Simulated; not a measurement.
# Charge state +1 of P_Si in SiC (P6_3mc)

One charge state (+1) of a substitutional impurity in SiC (P6_3mc), run in a cell of 108 host atoms with 1 Si taken out and 1 P put in.

Program: an electronic-structure code. Level of theory: plane-wave PAW DFT, r2SCAN and HSE06; relaxation and single points of a defect supercell at fixed charge in a uniform background. Results are calculated unless marked as measured.

## Step 1: Starting point

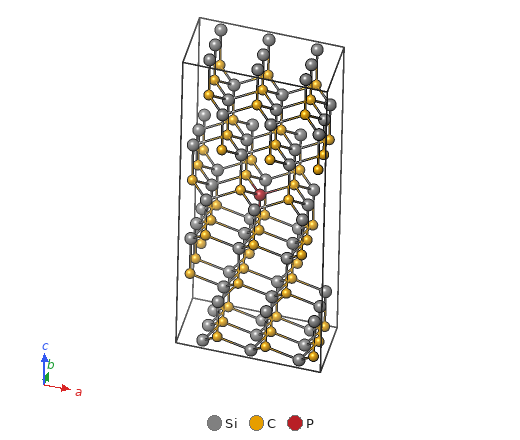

The starting structure, seen slightly off an axis (silicon grey, carbon orange, phosphorus red). Some periodic images of atoms are drawn too.

The cell holds 108 atoms: 53 Si, 54 C and 1 P. Cell: a = 9.236 Å, b = 9.236 Å, c = 15.108 Å, α = 90.0°, β = 90.0°, γ = 120.0°. It derives from SiC (space group P6_3mc). Nearest the centre at fractional (0.667, 0.667, 0.500): P101 at 0.00 Å, C71 at 1.89 Å, C107 at 1.89 Å, C59 at 1.89 Å, C104 at 1.89 Å, Si77 at 3.08 Å, Si53 at 3.08 Å, Si5 at 3.08 Å. The cell carries charge +1.

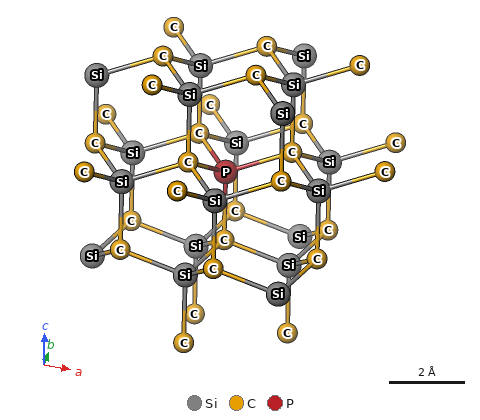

The atoms within 5 Å of the centre.

Screening for the image-charge correction: ε∞ = (7.09, 7.09, 7.35), ε0 = (10.43, 10.43, 10.95), computed on the host (DFPT, PBEsol, on the r2SCAN cell), and a cell off the functional's own equilibrium shifts the ionic part.

The cell's shortest repeat is 9.2 Å.

## Step 2: Relaxation, r2SCAN

Each atom starts 0.05 Å or so off its site in a random direction: a symmetric start keeps its symmetry, and would miss off-centre moves and Jahn–Teller distortions. Forces are taken at one point at (¼, ¼, ¼). The cell holds 1 electron fewer than the neutral one, with a uniform background that keeps it neutral on the whole.

Contents of qp1.relax/input.yaml:

```yaml
crystal:
  lattice:
    - [3.07866498, 0.0, 0.0]
    - [-1.53933249, 2.66620208, 0.0]
    - [0.0, 0.0, 15.1078644]
  atoms:
    - { symbol: Si, position: [0.333333, 0.666667, 0.832985] }
    - { symbol: Si, position: [0.666667, 0.333333, 0.332985] }
    - { symbol: Si, position: [0.666667, 0.333333, 0.666501] }
    - { symbol: Si, position: [0.333333, 0.666667, 0.166501] }
    - { symbol: Si, position: [0.0, 0.0, 0.499722] }
    - { symbol: Si, position: [0.0, 0.0, 0.999722] }
    - { symbol: C, position: [0.0, 0.0, 0.874367] }
    - { symbol: C, position: [0.0, 0.0, 0.374367] }
    - { symbol: C, position: [0.333333, 0.666667, 0.707997] }
    - { symbol: C, position: [0.666667, 0.333333, 0.207997] }
    - { symbol: C, position: [0.666667, 0.333333, 0.541528] }
    - { symbol: C, position: [0.333333, 0.666667, 0.041528] }
  supercell: [3, 3, 1]
  defects: [{ substitution: { at: 100, symbol: P } }]
total_charge: 1
basis:
  ecutwfc: 500
  xc_grid: 2
hamiltonian:
  xc: r2scan
  pseudopotentials: { kind: paw, paw: { folder: soft_1 } }
kpoints:
  mp_grid: { grid: [1, 1, 1], shift: [0.25, 0.25, 0.25] }
scf:
  occupations: { method: fixed }
  max_iter: 100
output:
  forces: true
  charged_corrections:
    epsilon: [7.09, 7.09, 7.35]
    static_epsilon: [10.43, 10.43, 10.95]
    defect_position: [0.666667, 0.666667, 0.499722]
relax:
  f_tol: 0.02
  max_steps: 60
  random_displacement: { amplitude: 0.05, seed: 7289 }
checkpoint:
  write: "../qp1.relax.run"
  compress: false
  write_wavefunctions: true
  write_every: 100000
```

On the command line:

```sh
$ dft run input.yaml --threads 8 --pin off --max-ram 18841MiB --backend cpu --events-out ev --progress --plain --runs-dir out
```

Numbers of over 12 decimals in the logs are rounded to 6 here.

Output:

```text
[... repeated set-up lines and file paths are left out, and long positions are rounded to six places ...]
Engine: dft, aarch64-unknown-linux-gnu
Pseudopotentials: kind: paw
Pseudopotential: Si, paw, valence charge 4, recommended cutoff 500 eV (meta_gga), soft_1/Si.paw
Pseudopotential: C, paw, valence charge 4, recommended cutoff 500 eV (meta_gga), soft_1/C.paw
Pseudopotential: P, paw, valence charge 5, recommended cutoff 500 eV (meta_gga), soft_1/P.paw
Functional definition: r2SCAN
  parameter k0 = 0.174
  parameter k1 = 0.065
  parameter a1 = 4.9479
  exchange = r2scan_x(k0 = k0, k1 = k1, a1 = a1)
  correlation = r2scan_c
Crystal: 108 atoms, lattice volume = 1116.095 Å³
Basis set: ecut = 500 eV, 28399 PW (Γ), exchange–correlation on 144×144×240 points (8 copies of the dense FFT grid, shifted against one another)
Bands: 324, of which v1, the nominal top of the filled ones, is band 216 counted from 1 (215 counted from 0)
Symmetry: 1 space group operations
k-points: 1
Non-local potential: Si, projectors of the file, l = 0: 2, l = 1: 2, l = 2: 1
Non-local potential: C, projectors of the file, l = 0: 2, l = 1: 2, l = 2: 1
Non-local potential: P, projectors of the file, l = 0: 2, l = 1: 2, l = 2: 1
PAW form: soft (Blöchl's): semilocal exchange-correlation on the pseudo side does not see the compensation charge
PAW frozen core: Si, regenerated for the run's functional (the file was generated under x = pbe(κ = 0.804, μ = 0.219515), c = pbe(β = 0.066725))
PAW frozen core: C, regenerated for the run's functional (the file was generated under x = pbe(κ = 0.804, μ = 0.219515), c = pbe(β = 0.066725))
PAW frozen core: P, regenerated for the run's functional (the file was generated under x = pbe(κ = 0.804, μ = 0.219515), c = pbe(β = 0.066725))
PAW one-centre angular grid: Si, 302 points (default); XC on 160 Gauss nodes
PAW one-centre angular grid: C, 302 points (default); XC on 219 of its mesh's 2255 points in the sphere
PAW one-centre angular grid: P, 302 points (default); XC on 160 Gauss nodes
Initial density: superposition of atomic densities (chi_scale 0.1, normalization cell, long waves kept (reshape's long-wave potential 0.10 eV rms))
Initial wavefunctions: pseudopotential atomic-orbital guess
Functional: x = r2scan, c = r2scan; τ floored in thin density (d = 2e-4 eV/Å³)
SCF iter   1: F=—  HF=-48323.177822 eV  |F-HF|=—  |Δ(HF+E_count)|=         —  Δρ=1.34e-1  dr2=2.50e2  dr2_τ=2.76e1  ethr=3.10e-3  ⟨swp⟩=5.0  Hψ=1112  notcnv=0  defer=104
preconditioner: auto → Resta (q_TF=auto, 2.329 Å⁻¹)  ε∞=3.9  [insulator: Δε(μ)=4.308 eV  Ē_g=13.675 eV  n_scr=244 (ndim 8)  ℏωp=23.1 eV  f_vac=0.000  ε∞_Penn≈3.9]
SCF iter   2: F=—  HF=-48260.435493 eV  |F-HF|=—  |Δ(HF+E_count)|=    6.27e1  Δρ=4.91e-2  dr2=2.55e1  dr2_τ=2.84e0  ethr=3.10e-3  ⟨swp⟩=3.0  Hψ=676  notcnv=0  defer=104
SCF iter   3: F=—  HF=-48261.892820 eV  |F-HF|=—  |Δ(HF+E_count)|=    1.46e0  Δρ=1.89e-2  dr2=2.64e0  dr2_τ=8.58e-2  ethr=3.10e-3  ⟨swp⟩=3.0  Hψ=502  notcnv=0  defer=104
SCF iter   4: F=—  HF=-48262.386494 eV  |F-HF|=—  |Δ(HF+E_count)|=   4.94e-1  Δρ=1.67e-3  dr2=2.70e-2  dr2_τ=3.00e-3  ethr=6.10e-4  ⟨swp⟩=3.0  Hψ=439  notcnv=0  defer=106
SCF iter   5: F=—  HF=-48262.390114 eV  |F-HF|=—  |Δ(HF+E_count)|=   3.62e-3  Δρ=4.70e-4  dr2=2.65e-3  dr2_τ=1.50e-4  ethr=6.25e-6  ⟨swp⟩=4.0  Hψ=389  notcnv=0  defer=106
SCF iter   6: F=—  HF=-48262.390361 eV  |F-HF|=—  |Δ(HF+E_count)|=   2.48e-4  Δρ=1.14e-4  dr2=1.83e-4  dr2_τ=1.34e-5  ethr=6.12e-7  ⟨swp⟩=2.0  Hψ=448  notcnv=0  defer=106
SCF iter   7: F=—  HF=-48262.390394 eV  |F-HF|=—  |Δ(HF+E_count)|=   3.27e-5  Δρ=3.36e-5  dr2=1.48e-5  dr2_τ=1.27e-6  ethr=4.24e-8  ⟨swp⟩=2.0  Hψ=437  notcnv=0  defer=106
SCF iter   8: F=-48262.390395 eV  HF=-48262.390395 eV  |F-HF|=1.28e-7  |Δ(HF+E_count)|=   1.06e-6  Δρ=8.33e-6  dr2=8.27e-7  dr2_τ=8.50e-8  ethr=2.31e-9  ⟨swp⟩=4.0  Hψ=922  notcnv=0
SCF 1 converged in 8 iterations: F = -48262.390395 eV  dr2 = 8.27e-7
  greatest PAW one-centre occupation: 0.748 electrons in one spin orbital (limit 2), on the P atom at site 100 (counted from 0), in its partial waves of l = 0
relax step   1: F+E_penalty+E_count = -48262.39039500 eV  Δ(F+E_penalty+E_count) = +0.000e0 eV  max|allowed force component| = 2.727e0 eV/Å  Δτ_max = 0.0000 Å  (8 SCF iters, dr2 threshold 1.00e-5 eV, accepted)
[... the SCF cycles and remarks between the steps are left out from here to the last step ...]
relax step   2: F+E_penalty+E_count = -48265.23676403 eV  Δ(F+E_penalty+E_count) = -2.846e0 eV  max|allowed force component| = 1.211e0 eV/Å  Δτ_max = 0.0703 Å  (6 SCF iters, dr2 threshold 1.00e-4 eV, accepted)
relax step   3: F+E_penalty+E_count = -48266.15767954 eV  Δ(F+E_penalty+E_count) = -9.209e-1 eV  max|allowed force component| = 2.083e-1 eV/Å  Δτ_max = 0.0537 Å  (5 SCF iters, dr2 threshold 9.16e-5 eV, accepted)
relax step   4: F+E_penalty+E_count = -48266.16441989 eV  Δ(F+E_penalty+E_count) = -6.740e-3 eV  max|allowed force component| = 9.038e-2 eV/Å  Δτ_max = 0.0128 Å  (5 SCF iters, dr2 threshold 2.71e-6 eV, accepted)
relax step   5: F+E_penalty+E_count = -48266.16631971 eV  Δ(F+E_penalty+E_count) = -1.900e-3 eV  max|allowed force component| = 2.838e-2 eV/Å  Δτ_max = 0.0038 Å  (5 SCF iters, dr2 threshold 5.11e-7 eV, accepted)
SCF iter   1: F=—  HF=-48266.167277 eV  |F-HF|=—  |Δ(HF+E_count)|=         —  Δρ=2.84e-4  dr2=8.60e-4  dr2_τ=1.08e-3  ethr=4.74e-6  ⟨swp⟩=5.0  Hψ=526  notcnv=0  defer=106
SCF iter   2: F=—  HF=-48266.167235 eV  |F-HF|=—  |Δ(HF+E_count)|=   4.13e-5  Δρ=1.68e-4  dr2=2.76e-4  dr2_τ=1.43e-6  ethr=1.99e-7  ⟨swp⟩=2.0  Hψ=536  notcnv=0  defer=106
SCF iter   3: F=—  HF=-48266.167207 eV  |F-HF|=—  |Δ(HF+E_count)|=   2.88e-5  Δρ=2.08e-5  dr2=2.87e-6  dr2_τ=2.41e-7  ethr=6.38e-8  ⟨swp⟩=2.0  Hψ=426  notcnv=0  defer=105
SCF iter   4: F=—  HF=-48266.166738 eV  |F-HF|=—  |Δ(HF+E_count)|=   4.69e-4  Δρ=6.40e-6  dr2=2.72e-7  dr2_τ=1.54e-8  ethr=6.65e-10  ⟨swp⟩=2.0  Hψ=437  notcnv=0  defer=103
SCF iter   5: F=-48266.166738 eV  HF=-48266.166738 eV  |F-HF|=7.31e-9  |Δ(HF+E_count)|=   2.12e-7  Δρ=1.22e-6  dr2=1.90e-8  dr2_τ=1.86e-9  ethr=2.31e-11  ⟨swp⟩=4.0  Hψ=922  notcnv=0
SCF 6 converged in 5 iterations: F = -48266.166738 eV  dr2 = 1.90e-8
relax step   6: F+E_penalty+E_count = -48266.16673807 eV  Δ(F+E_penalty+E_count) = -4.184e-4 eV  max|allowed force component| = 5.270e-3 eV/Å  Δτ_max = 0.0031 Å  (5 SCF iters, accepted)
NSCF: frozen V_eff on 1 k-points
the band table was solved once a step of the walk had ended and its energy, with any forces and stress, was formed, with the checks that follow a solve (1768 applications of the Hamiltonian). They found nothing against the state; [...]
iter 1 solved again at ethr=4.44e-12 eV; its pass at ethr=3.10e-3 eV (dr2=1.92e-8 eV) is discarded
SCF iter   1: F=—  HF=-48266.166738 eV  |F-HF|=—  |Δ(HF+E_count)|=         —  Δρ=1.22e-6  dr2=1.91e-8  dr2_τ=1.86e-9  ethr=4.44e-12  ⟨swp⟩=1.0  Hψ=900  notcnv=0
SCF iter   2: F=-48266.166738 eV  HF=-48266.166738 eV  |F-HF|=9.60e-10  |Δ(HF+E_count)|=   1.69e-9  Δρ=5.78e-7  dr2=3.25e-9  dr2_τ=1.58e-10  ethr=4.42e-12  ⟨swp⟩=3.0  Hψ=748  notcnv=0
SCF 7 converged in 2 iterations: F = -48266.166738 eV  dr2 = 3.25e-9
NSCF: frozen V_eff on 1 k-points
the band table was solved once a step of the walk had ended and its energy, with any forces and stress, was formed, with the checks that follow a solve (1052 applications of the Hamiltonian). They found nothing against the state; [...]
SCF converged after 2 iterations
Free energy (F): -48266.166738 eV
Harris-Foulkes:  -48266.166738 eV  (|F-HF|=9.60e-10)
Internal energy: -48266.166738 eV  (E = F + TS)
E sigma→0 (E₀):  -48266.166738 eV
Fermi energy:    9.139723 eV
--- Per-component energies (eV) ---
  E_band       = 1358.532059
  E_kinetic    = 7216.374747
  E_local      = -5157.781161  (includes V_loc(G=0)·N_el)
  E_nonlocal   = 2382.784216
  E_hartree    = 1745.277742
  E_xc         = -5481.821278
  E_vxc        = -6360.554268  (∫ρ·V_xc dr)
  E_paw        = -33520.216892  (= ΣΔE_a)
  E_vpaw       = -508.891049  (= ΣTr[D̂ρ^β])
  E_aug_tail   = 0.000783  (compensation charges beyond the density's cutoff)
  E_vtau       = 296.043426  (kinetic-family band-sum trace: ∫τ·v_τ [+ j·A + Jᵃ·Aᵃ] dr)
  E_ewald      = -15445.305310
  E_core_change = -5.479586  (= ΣΔE_core)
  E_smearing   = -0.000000  (= −TS)
  E_closure    = 0.000000  (closes the sum)
  E_deformation_potential = 18.074093  (in the stress; not in F)
  Σ components = -48266.166738   (vs F -48266.166738, Δ=0.00e0)
--- Forces (eV/Å), atoms counted from 1 ---
  atom   1  Si    -0.00099288    -0.00104430    -0.00043576
  atom   2  Si     0.00481869    -0.00260416    -0.00165967
  [... 2 atoms left out ...]
  atom   5  Si    -0.00105468     0.00038184    -0.00121480
  [... 47 atoms left out ...]
  atom  53  Si    -0.00034006     0.00036707    -0.00031995
  [... 5 atoms left out ...]
  atom  59  C      0.00215371    -0.00161739    -0.00175736
  [... 5 atoms left out ...]
  atom  65  Si     0.00000598     0.00118160    -0.00091395
  [... 5 atoms left out ...]
  atom  71  C      0.00251963    -0.00083713    -0.00319052
  [... 5 atoms left out ...]
  atom  77  Si    -0.00128579    -0.00112536    -0.00121523
  [... 11 atoms left out ...]
  atom  89  Si    -0.00299401     0.00084882    -0.00173255
  [... 11 atoms left out ...]
  atom 101  P     -0.00214819     0.00120998    -0.00065515
  [... 2 atoms left out ...]
  atom 104  C     -0.00280207     0.00132039     0.00150451
  [... 2 atoms left out ...]
  atom 107  C      0.00177574    -0.00027766    -0.00275464
  [... 1 atom left out ...]
  max |Σ_I F_I| component: 9.19e-2 eV/Å
--- Charged-cell corrections in eV (Makov–Payne, q = +1.000 e, ε = [10.430, 10.430, 10.950]) ---
  F (periodic)     = -48266.166738  (uncorrected; the corrections below are reported, never added to it)
  E_corr1          = +0.166523  (monopole, q²α_M/2ε̄L, of the cell on which ε is isotropic)
  F Makov-Payne    = -48266.000215  (F + E_corr1; no measured alignment; for a localised charge, not one spread in a band: unchecked)
  no potential alignment in this run, which stands beside a crystal: run the host's input off dft write-host-input, and read the two finished runs by dft place-levels (neither reads a slab, a wire or a sheet, whose cell leaves a vacuum)
--- Band table (eV) ---
  k-point 0: bands = ["-7.0608", "-6.2684", "-6.0783", "-5.9334", [... 316 left out ...] "18.0701", "18.0851", "18.1389", "18.1574"]
--- Relaxed structure (6 steps of the walk, 6 accepted, 0 SCFs on fresh bases) ---
  F+E_penalty+E_count = -48266.16673807 eV   max|allowed force component| = 5.270e-3 eV/Å
  atoms:
    - { symbol: Si, position: [0.111940, 0.222096, 0.833587] }
    - { symbol: Si, position: [0.222262, 0.111702, 0.332688] }
    [... 2 atoms left out ...]
    - { symbol: Si, position: [1.269704502437647e-6, 0.002742, 0.499115] }
    [... 47 atoms left out ...]
    - { symbol: Si, position: [0.331323, 0.334076, 0.499108] }
    [... 5 atoms left out ...]
    - { symbol: C, position: [0.559133, 0.451746, 0.540672] }
    [... 5 atoms left out ...]
    - { symbol: Si, position: [0.331569, 0.665364, 0.499141] }
    [... 5 atoms left out ...]
    - { symbol: C, position: [0.559118, 0.774988, 0.540684] }
    [... 5 atoms left out ...]
    - { symbol: Si, position: [0.668711, 0.002513, 0.499144] }
    [... 11 atoms left out ...]
    - { symbol: Si, position: [0.668672, 0.334204, 0.499135] }
    [... 11 atoms left out ...]
    - { symbol: P, position: [0.666790, 0.667307, 0.500135] }
    [... 2 atoms left out ...]
    - { symbol: C, position: [0.666442, 0.667540, 0.378832] }
    [... 2 atoms left out ...]
    - { symbol: C, position: [0.882368, 0.774953, 0.540680] }
    [... 1 atom left out ...]
```

It took 87 s on 8 threads of Arm Neoverse V2, shared host; peak memory 3.1 GiB.

Relaxation path:

```csv
step,energy less that of the first step (eV),largest force component (eV/Å)
1,0.0000,2.7271
2,-2.8464,1.2105
3,-3.7673,0.2083
4,-3.7740,0.0904
5,-3.7759,0.0284
6,-3.7763,0.0053
```

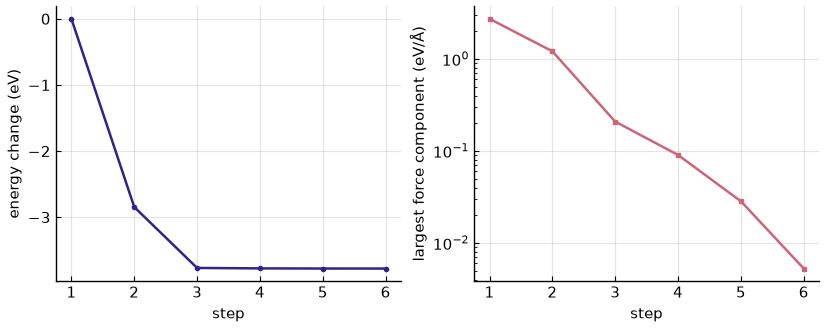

Energy and largest force along the relaxation.

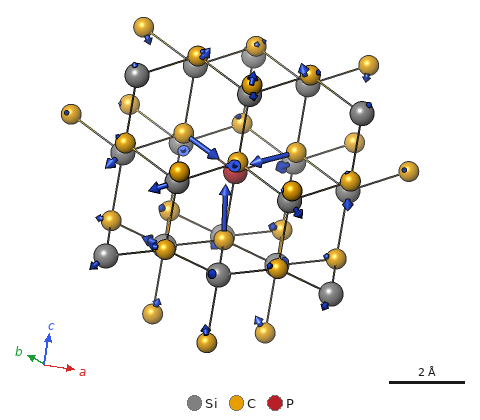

Displacements in the relaxation from the typed sites near the centre, exaggerated, the mean shift taken out; the longest in the cell stands for 0.06 Å.

The atoms that moved most (Å, from the sites as typed, ahead of the random displacement, the mean shift of all atoms taken out):

```csv
atom,dx,dy,dz,length
C104,-0.008,0.005,0.063,0.064
C59,-0.003,0.056,-0.017,0.059
C107,-0.049,-0.025,-0.017,0.058
C71,0.043,-0.025,-0.017,0.053
Si53,-0.024,0.004,-0.014,0.028
Si5,-0.015,0.020,-0.014,0.028
Si62,-0.020,0.011,0.002,0.023
Si77,0.005,0.018,-0.013,0.023
```

The largest force component ends at 0.0053 eV/Å, within the tolerance of 0.02 eV/Å. The energy fell by 3.78 eV, counted from the randomly displaced start.

Neighbours of P101 at the end:

```csv
atom,distance (Å)
C71,1.828
C59,1.830
C107,1.830
C104,1.833
Si29,3.085
Si89,3.085
Si77,3.087
Si65,3.087
Si63,3.088
Si5,3.088
Si53,3.088
Si98,3.091
Si50,3.092
Si99,3.092
Si51,3.092
Si62,3.093
```

(Continued in part 2 of 2.)

[Logs are printed without paths, hosts, clocks, repeated set-up lines and the standing remarks that a program may print on its own settings, such as how far it seeks lower states.]

[Hosts, paths, dates, database ids (printed as entryN), source tags and the programs' standing remarks are cut or masked in the printed files.]

[A defect's name tells the site on which it was built; relaxed atoms can leave that site.]

[For some hosts the program warned that the k-mesh of the response run may be too coarse for force constants and the static dielectric constant; such warnings are not shown here.]
